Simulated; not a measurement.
# YAl3: single points about a listed cell

Aim: see how energy, forces, stress and gap of YAl3 answer to random distortions, further strains and shifts. Nothing is relaxed unless a step says so.

Computed with an electronic-structure code (DFT PBE, scalar-relativistic, plane waves, PAW, unless a step's input says otherwise).

### Step 1. Starting point

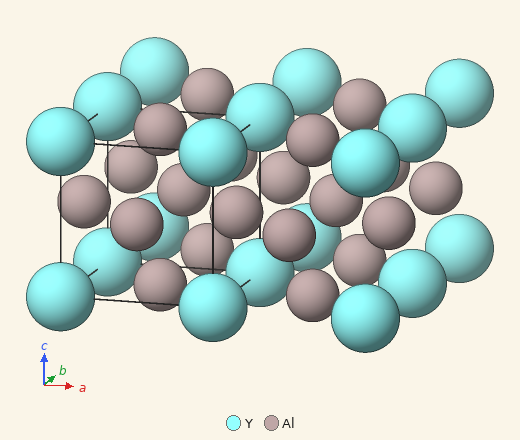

The starting structure, seen slightly off an axis (yttrium teal, aluminium light grey). 2×2×1 cells are drawn. Atoms on the faces are drawn again on the opposite ones.

Coordinates:

```
CELL_PARAMETERS angstrom
4.24003 0.00000 0.00000
0.00000 4.24003 0.00000
0.00000 0.00000 4.24003
ATOMIC_POSITIONS crystal
Y 0.00000 0.00000 0.00000
Al 0.00000 0.50000 0.50000
Al 0.50000 0.50000 0.00000
Al 0.50000 0.00000 0.50000
```

The structure comes from the Materials Project (structure only).

### Step 2. Random moves and strain, cell strained

The change: strain xx, yy, zz, yz, xz, xy = -1.3, -1.8, -3.1, -0.4, -0.8, +0.8 %; atoms moved by 0.03 Å root mean square, at most 0.04 Å.

The input, input.yaml:

```yaml
crystal:
  lattice:
    - [4.1831717502, 0.0339202445, -0.0335386417]
    - [0.0339202445, 4.1643036142, -0.0189529366]
    - [-0.0335386417, -0.0189529366, 4.1101160236]
  atoms:
    - { symbol: "Y", position: [-0.000264149, -0.0005471659, -0.0049079835] }
    - { symbol: Al, position: [0.0009127293, 0.4935189146, 0.4951226767] }
    - { symbol: Al, position: [0.4998679255, 0.5077758874, 0.0049928885] }
    - { symbol: Al, position: [0.4994834943, -0.0007499946, 0.5047900598] }
basis:
  ecutwfc: 420
kpoints:
  mp_grid: { grid: [10, 10, 10] }
hamiltonian:
  xc: pbe
scf:
  occupations: { method: gaussian, width: 0.1 }
output:
  forces: true
  stress: true
  eigenvalues: true
```

The log of the run:

```text
Warning: RAYON_NUM_THREADS=1 ignored (pool sized by the plan → 1); use --threads N
Engine: dft, x86_64-unknown-linux-gnu
Pseudopotentials: kind: paw
Pseudopotential: Y, paw, valence charge 11, recommended cutoff 420 eV (normal), Y.paw
Pseudopotential: Al, paw, valence charge 3, recommended cutoff 420 eV (normal), Al.paw
Functional definition: PBE
  parameter kappa = 0.804
  parameter beta = 0.06672455060314922
  exchange = pbe_x(kappa = kappa, mu = beta*pi^2/3)
  correlation = pbe_c(beta = beta)
Crystal: 4 atoms, lattice volume = 71.587 Å³
Basis set: ecut = 420 eV, 1367 PW (Γ), exchange–correlation on 60×60×60 points (8 copies of the dense FFT grid, shifted against one another)
Bands: 14, of which v1, the nominal top of the filled ones, is band 10 counted from 1 (9 counted from 0)
Symmetry: 1 space group operations
Space group: P1 (ITA 1), of the structure as read, at distance tolerance 4.2e-5 Å
k-points: 504 of 1000 (time reversal used)
Non-local potential: Y, projectors of the file, l = 0: 3, l = 1: 2, l = 2: 2, l = 3: 1
Non-local potential: Al, projectors of the file, l = 0: 2, l = 1: 2, l = 2: 1
PAW form: soft (Blöchl's): semilocal exchange-correlation on the pseudo side does not see the compensation charge
PAW one-centre angular grid: Y, 590 points (default); XC on 64 Gauss nodes
PAW one-centre angular grid: Al, 110 points (default); XC on 64 Gauss nodes
Initial density: superposition of atomic densities (neutral atoms: chi_scale 0, normalization atom), corrected by the library's trained network
Initial wavefunctions: pseudopotential atomic-orbital guess
Functional: x = pbe(κ = 0.804, μ = 0.2195149727645171), c = pbe(β = 0.06672455060314922)
SCF iter   1: F=—  HF=-5462.740654 eV  |F-HF|=—  |Δ(HF+E_count)|=         —  Δρ=2.23e-3  dr2=8.47e-3  ethr=1.77e-3  ⟨swp⟩=5.5  Hψ=42524  notcnv=0
preconditioner: auto → Kerker (q_TF=auto, 2.206 Å⁻¹)  [metal: Δε(μ)=0.015 eV  Ē_g=5.886 eV  σ=0.100 eV  W_gap=0.08  n_scr=18 (ndim 8)  ℏωp=15.2 eV  f_vac=0.000  D(μ)=0.71/eV (n_scr^D=0)]
SCF iter   2: F=—  HF=-5462.738977 eV  |F-HF|=—  |Δ(HF+E_count)|=   1.68e-3  Δρ=1.40e-3  dr2=3.23e-3  ethr=4.24e-5  ⟨swp⟩=1.0  Hψ=11096  notcnv=0
SCF iter   3: F=—  HF=-5462.738063 eV  |F-HF|=—  |Δ(HF+E_count)|=   9.14e-4  Δρ=1.73e-4  dr2=3.07e-5  ethr=1.62e-5  ⟨swp⟩=2.0  Hψ=9895  notcnv=0
SCF iter   4: F=—  HF=-5462.738158 eV  |F-HF|=—  |Δ(HF+E_count)|=   9.40e-5  Δρ=3.84e-5  dr2=1.10e-6  ethr=1.53e-7  ⟨swp⟩=2.1  Hψ=10032  notcnv=0
iter 5 did not close the SCF: its close was put off for the readings that it lacked (scf_convergence_deferred on its scf_iter line)
SCF iter   5: F=-5462.738158 eV  HF=-5462.738158 eV  |F-HF|=2.70e-9  |Δ(HF+E_count)|=   1.54e-8  Δρ=6.14e-6  dr2=2.64e-8  ethr=5.51e-9  ⟨swp⟩=2.4  Hψ=9855  notcnv=0
SCF iter   6: F=-5462.738158 eV  HF=-5462.738158 eV  |F-HF|=2.91e-11  |Δ(HF+E_count)|=   7.02e-9  Δρ=9.12e-7  dr2=4.20e-10  ethr=1.32e-10  ⟨swp⟩=1.5  Hψ=22919  notcnv=0
SCF 1 converged in 6 iterations: F = -5462.738158 eV  dr2 = 4.20e-10
SCF converged after 6 iterations
Free energy (F): -5462.738158 eV
Harris-Foulkes:  -5462.738158 eV  (|F-HF|=2.91e-11)
Internal energy: -5462.734602 eV  (E = F + TS)
E sigma→0 (E₀):  -5462.736380 eV
Entropy (-TS):   -0.003555 eV (-0.889 meV/atom)
Fermi energy:    9.862908 eV
--- Per-component energies (eV) ---
  E_band       = -60.891780
  E_kinetic    = 380.787229
  E_local      = -669.931631  (includes V_loc(G=0)·N_el)
  E_nonlocal   = 82.111747
  E_hartree    = 250.646054
  E_xc         = -295.583518
  E_vxc        = -290.113706  (∫ρ·V_xc dr)
  E_paw        = -4228.230282  (= ΣΔE_a)
  E_vpaw       = -65.037622  (= ΣTr[D̂ρ^β])
  E_aug_tail   = -0.000004  (compensation charges beyond the density's cutoff)
  E_ewald      = -982.534198
  E_smearing   = -0.003555  (= −TS)
  E_closure    = -0.000000  (closes the sum)
  Σ components = -5462.738158   (vs F -5462.738158, Δ=0.00e0)
--- Forces (eV/Å), atoms counted from 1 ---
  atom   1  Y      0.00229017     0.04032666     0.26213251
  atom   2  Al    -0.01107985     0.18143088     0.06388696
  atom   3  Al     0.00932529    -0.24460278    -0.09787371
  atom   4  Al    -0.00053564     0.02284542    -0.22814629
  max |Σ_I F_I| component: 5.30e-7 eV/Å
--- Stress (GPa, compression-positive) ---
        5.850607      -1.237899       1.331197
       -1.237899       6.435402       0.772347
        1.331197       0.772347       8.526585
  P = ⅓ Tr σ = 6.9375 GPa (69.375 kbar)
--- Band table (eV; the first three rows and the last of 504) ---
  k-point 0: bands = ["-31.6875", "-11.8709", "-11.8630", "-11.8489", "0.1830", "6.7979", "6.9609", "8.2414", "8.3903", "8.5354", "11.4824", "11.5580", "11.6066", "11.6778"]
  k-point 1: bands = ["-31.6870", "-11.8704", "-11.8648", "-11.8589", "0.2852", "6.5129", "6.8794", "8.2263", "8.3516", "8.7271", "11.4520", "11.4932", "11.5700", "12.0094"]
  k-point 2: bands = ["-31.6857", "-11.8995", "-11.8663", "-11.8578", "0.5859", "5.5761", "7.1003", "8.1446", "8.2499", "9.2280", "11.2351", "11.2956", "11.7049", "12.4909"]
  k-point 503: bands = ["-31.6745", "-11.9507", "-11.9493", "-11.9464", "4.6865", "4.8826", "4.9223", "5.5271", "7.5148", "7.6986", "7.7598", "11.7939", "13.7360", "13.9082"]
```

It took 31 s on 1 thread of an x86-64 CPU, shared host; peak memory 0.85 GiB.

### Step 3. A change within a subgroup

Against the listed cell: strain xx, yy, zz, yz, xz, xy = +0.9, +3.9, +0.9, +0.2, -0.5, -0.2 %; atoms moved by 0.25 Å root mean square, at most 0.39 Å.

The input, input.yaml:

```yaml
crystal:
  lattice:
    - [4.2775124302, -0.008734463, -0.0204369473]
    - [-0.008734463, 4.404713347, 0.008734463]
    - [-0.0204369473, 0.008734463, 4.2775124302]
  atoms:
    - { symbol: "Y", position: [-0.0275105728, 0.0840594846, 0.0275105728] }
    - { symbol: Al, position: [0.0345214349, 0.4645282637, 0.4963429472] }
    - { symbol: Al, position: [0.5036570528, 0.4645282637, -0.0345214349] }
    - { symbol: Al, position: [0.4893320851, -0.013116012, 0.5106679149] }
basis:
  ecutwfc: 420
kpoints:
  mp_grid: { grid: [8, 8, 8] }
hamiltonian:
  xc: pbe
scf:
  occupations: { method: gaussian, width: 0.1 }
output:
  forces: true
  stress: true
  eigenvalues: true
  populations: true
```

The log of the run:

```text
Warning: RAYON_NUM_THREADS=1 ignored (pool sized by the plan → 1); use --threads N
Engine: dft, x86_64-unknown-linux-gnu
Pseudopotentials: kind: paw
Pseudopotential: Y, paw, valence charge 11, recommended cutoff 420 eV (normal), Y.paw
Pseudopotential: Al, paw, valence charge 3, recommended cutoff 420 eV (normal), Al.paw
Functional definition: PBE
  parameter kappa = 0.804
  parameter beta = 0.06672455060314922
  exchange = pbe_x(kappa = kappa, mu = beta*pi^2/3)
  correlation = pbe_c(beta = beta)
Crystal: 4 atoms, lattice volume = 80.591 Å³
Basis set: ecut = 420 eV, 1575 PW (Γ), exchange–correlation on 60×60×60 points (8 copies of the dense FFT grid, shifted against one another)
Bands: 14, of which v1, the nominal top of the filled ones, is band 10 counted from 1 (9 counted from 0)
Symmetry: 2 space group operations
Space group: Cm (ITA 8), of the structure as read, at distance tolerance 4.3e-5 Å
k-points: 150 of 512 (time reversal used)
Non-local potential: Y, projectors of the file, l = 0: 3, l = 1: 2, l = 2: 2, l = 3: 1
Non-local potential: Al, projectors of the file, l = 0: 2, l = 1: 2, l = 2: 1
PAW form: soft (Blöchl's): semilocal exchange-correlation on the pseudo side does not see the compensation charge
PAW one-centre angular grid: Y, 590 points (default); XC on 64 Gauss nodes
PAW one-centre angular grid: Al, 110 points (default); XC on 64 Gauss nodes
Initial density: superposition of atomic densities (neutral atoms: chi_scale 0, normalization atom), corrected by the library's trained network
Initial wavefunctions: pseudopotential atomic-orbital guess
Functional: x = pbe(κ = 0.804, μ = 0.2195149727645171), c = pbe(β = 0.06672455060314922)
SCF iter   1: F=—  HF=-5461.478227 eV  |F-HF|=—  |Δ(HF+E_count)|=         —  Δρ=2.21e-3  dr2=8.72e-3  ethr=1.77e-3  ⟨swp⟩=5.7  Hψ=12793  notcnv=0
preconditioner: auto → Kerker (q_TF=auto, 2.163 Å⁻¹)  [metal: Δε(μ)=0.009 eV  Ē_g=5.310 eV  σ=0.100 eV  W_gap=0.05  n_scr=18 (ndim 8)  ℏωp=14.3 eV  f_vac=0.000  D(μ)=1.86/eV (n_scr^D=10)]
SCF iter   2: F=—  HF=-5461.477018 eV  |F-HF|=—  |Δ(HF+E_count)|=   1.21e-3  Δρ=1.36e-3  dr2=3.07e-3  ethr=4.36e-5  ⟨swp⟩=1.0  Hψ=3301  notcnv=0
SCF iter   3: F=—  HF=-5461.476409 eV  |F-HF|=—  |Δ(HF+E_count)|=   6.08e-4  Δρ=2.10e-4  dr2=6.16e-5  ethr=1.54e-5  ⟨swp⟩=2.0  Hψ=2937  notcnv=0
SCF iter   4: F=—  HF=-5461.476456 eV  |F-HF|=—  |Δ(HF+E_count)|=   4.67e-5  Δρ=4.33e-5  dr2=1.56e-6  ethr=3.08e-7  ⟨swp⟩=2.2  Hψ=2991  notcnv=0
iter 5 did not close the SCF: its close was put off for the readings that it lacked (scf_convergence_deferred on its scf_iter line)
SCF iter   5: F=-5461.476457 eV  HF=-5461.476457 eV  |F-HF|=3.03e-9  |Δ(HF+E_count)|=   3.09e-7  Δρ=8.92e-6  dr2=8.09e-8  ethr=7.81e-9  ⟨swp⟩=2.4  Hψ=3126  notcnv=0
SCF iter   6: F=-5461.476457 eV  HF=-5461.476457 eV  |F-HF|=2.94e-10  |Δ(HF+E_count)|=   1.12e-8  Δρ=1.57e-6  dr2=2.45e-9  ethr=4.04e-10  ⟨swp⟩=2.2  Hψ=7931  notcnv=0
the search or the solves at the SCF's close seem to have found levels that the self-consistency loop had missed (the run counts 1). By its estimate they hold under 1e-12 electrons; where the run keeps them, the occupations were computed again with them
SCF 1 converged in 6 iterations: F = -5461.476457 eV  dr2 = 2.45e-9
SCF converged after 6 iterations
Free energy (F): -5461.476457 eV
Harris-Foulkes:  -5461.476457 eV  (|F-HF|=2.94e-10)
Internal energy: -5461.467048 eV  (E = F + TS)
E sigma→0 (E₀):  -5461.471752 eV
Entropy (-TS):   -0.009409 eV (-2.352 meV/atom)
Fermi energy:    8.429732 eV
--- Per-component energies (eV) ---
  E_band       = -88.039696
  E_kinetic    = 375.763763
  E_local      = -736.942653  (includes V_loc(G=0)·N_el)
  E_nonlocal   = 82.545358
  E_hartree    = 271.043205
  E_xc         = -293.048324
  E_vxc        = -286.692159  (∫ρ·V_xc dr)
  E_paw        = -4227.925530  (= ΣΔE_a)
  E_vpaw       = -64.800056  (= ΣTr[D̂ρ^β])
  E_aug_tail   = -0.000003  (compensation charges beyond the density's cutoff)
  E_ewald      = -932.902863
  E_smearing   = -0.009409  (= −TS)
  E_closure    = 0.000000  (closes the sum)
  Σ components = -5461.476457   (vs F -5461.476457, Δ=0.00e0)
--- Forces (eV/Å), atoms counted from 1 ---
  atom   1  Y      1.18338212    -4.54079655    -1.18338212
  atom   2  Al    -0.29856099     2.25072538     0.75811508
  atom   3  Al    -0.75811508     2.25072538     0.29856099
  atom   4  Al    -0.12670085     0.03934408     0.12670085
  max |Σ_I F_I| component: 5.20e-6 eV/Å
--- Stress (GPa, compression-positive) ---
        4.304681      -1.896855       1.502930
       -1.896855       2.669367       1.896855
        1.502930       1.896855       4.304681
  P = ⅓ Tr σ = 3.7596 GPa (37.596 kbar)
--- Band table (eV; the first three rows and the last of 150) ---
  k-point 0: bands = ["-33.3816", "-13.5695", "-13.5418", "-13.5104", "-0.5813", "5.5022", "5.6452", "7.0278", "7.1371", "7.1534", "9.8515", "9.8581", "10.0958", "10.2647"]
  k-point 1: bands = ["-33.3812", "-13.5725", "-13.5477", "-13.5124", "-0.4393", "5.0578", "5.6455", "6.9563", "7.0727", "7.4382", "9.5457", "9.8278", "10.4883", "10.6584"]
  k-point 2: bands = ["-33.3802", "-13.5921", "-13.5538", "-13.5128", "-0.0259", "3.9322", "5.9783", "6.8435", "7.0042", "8.0103", "9.2891", "9.7253", "10.0491", "10.9019"]
  k-point 149: bands = ["-33.3744", "-13.6233", "-13.6083", "-13.5599", "3.2849", "3.7946", "3.8696", "4.7666", "6.3811", "6.3920", "6.5245", "10.1183", "11.6892", "12.0566"]
--- Löwdin populations: 4 sites ---
  site symbol       q [e]
     0      Y     11.0586
     1     Al      2.9503
     2     Al      2.9503
     3     Al      2.9461
  spilling = 0.004741 (of n_electrons = 20.000000)
```

Run time: 9.7 s. Hardware: 1 thread of an x86-64 CPU, shared host; peak memory 0.52 GiB.

Site by site:

```tsv
atom	Löwdin electrons
Y1	11.06
Al2	2.95
Al3	2.95
Al4	2.95
```

### Step 4. A distortion of lower symmetry

What differs from the listed cell: strain xx, yy, zz, yz, xz, xy = +3.0, +3.0, -3.0, +0.0, +0.0, +0.0 %; atoms moved by 0.25 Å root mean square, at most 0.35 Å.

The input, input.yaml:

```yaml
crystal:
  lattice:
    - [4.3691394906, 0.0, 0.0]
    - [0.0, 4.3691394906, 0.0]
    - [0.0, 0.0, 4.114737657]
  atoms:
    - { symbol: "Y", position: [0.0, 0.0, 0.0] }
    - { symbol: Al, position: [0.0, 0.5, 0.4166153674] }
    - { symbol: Al, position: [0.5, 0.5, 0.0] }
    - { symbol: Al, position: [0.5, 0.0, 0.5833846326] }
basis:
  ecutwfc: 420
kpoints:
  mp_grid: { grid: [8, 8, 10] }
hamiltonian:
  xc: pbe
scf:
  occupations: { method: gaussian, width: 0.1 }
output:
  forces: true
  stress: true
  eigenvalues: true
```

The log of the run:

```text
Warning: RAYON_NUM_THREADS=1 ignored (pool sized by the plan → 1); use --threads N
Engine: dft, x86_64-unknown-linux-gnu
Pseudopotentials: kind: paw
Pseudopotential: Y, paw, valence charge 11, recommended cutoff 420 eV (normal), Y.paw
Pseudopotential: Al, paw, valence charge 3, recommended cutoff 420 eV (normal), Al.paw
Functional definition: PBE
  parameter kappa = 0.804
  parameter beta = 0.06672455060314922
  exchange = pbe_x(kappa = kappa, mu = beta*pi^2/3)
  correlation = pbe_c(beta = beta)
Crystal: 4 atoms, lattice volume = 78.548 Å³
Basis set: ecut = 420 eV, 1533 PW (Γ), exchange–correlation on 60×60×60 points (8 copies of the dense FFT grid, shifted against one another)
Bands: 14, of which v1, the nominal top of the filled ones, is band 10 counted from 1 (9 counted from 0)
Symmetry: 8 space group operations
Space group: P-4m2 (ITA 115), of the structure as read, at distance tolerance 4.3e-5 Å
k-points: 90 of 640 (time reversal used)
Non-local potential: Y, projectors of the file, l = 0: 3, l = 1: 2, l = 2: 2, l = 3: 1
Non-local potential: Al, projectors of the file, l = 0: 2, l = 1: 2, l = 2: 1
PAW form: soft (Blöchl's): semilocal exchange-correlation on the pseudo side does not see the compensation charge
PAW one-centre angular grid: Y, 590 points (default); XC on 64 Gauss nodes
PAW one-centre angular grid: Al, 110 points (default); XC on 64 Gauss nodes
Initial density: superposition of atomic densities (neutral atoms: chi_scale 0, normalization atom), corrected by the library's trained network
Initial wavefunctions: pseudopotential atomic-orbital guess
Functional: x = pbe(κ = 0.804, μ = 0.2195149727645171), c = pbe(β = 0.06672455060314922)
SCF iter   1: F=—  HF=-5462.088580 eV  |F-HF|=—  |Δ(HF+E_count)|=         —  Δρ=1.99e-3  dr2=8.93e-3  ethr=1.77e-3  ⟨swp⟩=5.5  Hψ=7487  notcnv=0
preconditioner: auto → Kerker (q_TF=auto, 2.172 Å⁻¹)  [metal: Δε(μ)=0.028 eV  Ē_g=5.453 eV  σ=0.100 eV  W_gap=0.15  n_scr=18 (ndim 8)  ℏωp=14.5 eV  f_vac=0.000  D(μ)=1.64/eV (n_scr^D=6)]
SCF iter   2: F=—  HF=-5462.086856 eV  |F-HF|=—  |Δ(HF+E_count)|=   1.72e-3  Δρ=1.16e-3  dr2=2.73e-3  ethr=4.46e-5  ⟨swp⟩=1.0  Hψ=1984  notcnv=0
SCF iter   3: F=—  HF=-5462.086202 eV  |F-HF|=—  |Δ(HF+E_count)|=   6.54e-4  Δρ=2.14e-4  dr2=5.66e-5  ethr=1.36e-5  ⟨swp⟩=2.0  Hψ=1714  notcnv=0
SCF iter   4: F=—  HF=-5462.086246 eV  |F-HF|=—  |Δ(HF+E_count)|=   4.45e-5  Δρ=3.82e-5  dr2=1.03e-6  ethr=2.83e-7  ⟨swp⟩=2.5  Hψ=1995  notcnv=0
iter 5 did not close the SCF: its close was put off for the readings that it lacked (scf_convergence_deferred on its scf_iter line)
SCF iter   5: F=-5462.086246 eV  HF=-5462.086246 eV  |F-HF|=2.20e-9  |Δ(HF+E_count)|=   3.42e-8  Δρ=6.14e-6  dr2=3.29e-8  ethr=5.17e-9  ⟨swp⟩=2.3  Hψ=1980  notcnv=0
SCF iter   6: F=-5462.086246 eV  HF=-5462.086246 eV  |F-HF|=1.91e-11  |Δ(HF+E_count)|=   3.12e-9  Δρ=1.28e-6  dr2=1.07e-9  ethr=1.64e-10  ⟨swp⟩=1.4  Hψ=3976  notcnv=0
SCF 1 converged in 6 iterations: F = -5462.086246 eV  dr2 = 1.07e-9
SCF converged after 6 iterations
Free energy (F): -5462.086246 eV
Harris-Foulkes:  -5462.086246 eV  (|F-HF|=1.91e-11)
Internal energy: -5462.078203 eV  (E = F + TS)
E sigma→0 (E₀):  -5462.082225 eV
Entropy (-TS):   -0.008043 eV (-2.011 meV/atom)
Fermi energy:    8.806378 eV
--- Per-component energies (eV) ---
  E_band       = -82.760940
  E_kinetic    = 375.792741
  E_local      = -715.225000  (includes V_loc(G=0)·N_el)
  E_nonlocal   = 81.998901
  E_hartree    = 263.203444
  E_xc         = -293.267495
  E_vxc        = -287.017292  (∫ρ·V_xc dr)
  E_paw        = -4227.885720  (= ΣΔE_a)
  E_vpaw       = -64.717239  (= ΣTr[D̂ρ^β])
  E_aug_tail   = -0.000003  (compensation charges beyond the density's cutoff)
  E_ewald      = -946.695072
  E_smearing   = -0.008043  (= −TS)
  E_closure    = 0.000000  (closes the sum)
  Σ components = -5462.086246   (vs F -5462.086246, Δ=0.00e0)
--- Forces (eV/Å), atoms counted from 1 ---
  atom   1  Y     -0.00000000     0.00000000    -0.00000000
  atom   2  Al    -0.00000000     0.00000000     2.14760897
  atom   3  Al     0.00000000     0.00000000    -0.00000000
  atom   4  Al     0.00000000    -0.00000000    -2.14760897
  max |Σ_I F_I| component: 7.11e-17 eV/Å
--- Stress (GPa, compression-positive) ---
        0.555182      -0.000000       0.000000
       -0.000000       0.555182       0.000000
        0.000000       0.000000       6.175756
  P = ⅓ Tr σ = 2.4287 GPa (24.287 kbar)
--- Band table (eV; the first three rows and the last of 90) ---
  k-point 0: bands = ["-33.0949", "-13.2568", "-13.2568", "-13.1834", "-0.4060", "5.3412", "6.1843", "7.1575", "7.1575", "8.2368", "10.1943", "10.3231", "10.3297", "10.3297"]
  k-point 1: bands = ["-33.0945", "-13.2557", "-13.2557", "-13.1947", "-0.3085", "5.2552", "6.0138", "7.1544", "7.1544", "8.2491", "10.1534", "10.1534", "10.2394", "10.7012"]
  k-point 2: bands = ["-33.0934", "-13.2529", "-13.2529", "-13.2241", "-0.0202", "4.6681", "5.9949", "7.1374", "7.1374", "8.5431", "9.8395", "9.8395", "10.3646", "10.8603"]
  k-point 89: bands = ["-33.0864", "-13.3039", "-13.3039", "-13.2764", "3.8256", "3.9816", "3.9816", "4.9887", "6.4566", "6.4566", "7.0371", "10.0390", "11.9460", "12.8116"]
```

It took 5.2 s on 1 thread of an x86-64 CPU, shared host; peak memory 0.46 GiB.

### Step 5. All points side by side

```
step                                    case  energy (meV/atom)  pressure (GPa)  largest force (eV/Å)  gap on the mesh (eV)
   2  random moves and strain, cell strained               +0.0             6.9                  0.27                  0.00
   3              a change within a subgroup            +316.2*             3.8                  4.84                  0.00
   4          a distortion of lower symmetry            +163.5*             2.4                  2.15                  0.00
```

Energies are counted from step 2, with the smearing taken to zero; a star marks another k mesh, which can shift energies by itself, so starred rows don't rank against the others. A gap of 0.00 means none on the mesh at this level.

Among the distorted cells of the listed formula and level the largest force, 4.84 eV/Å, acts on Y1 in step 3. The distorted cells of the listed formula and level show no gap on the mesh.
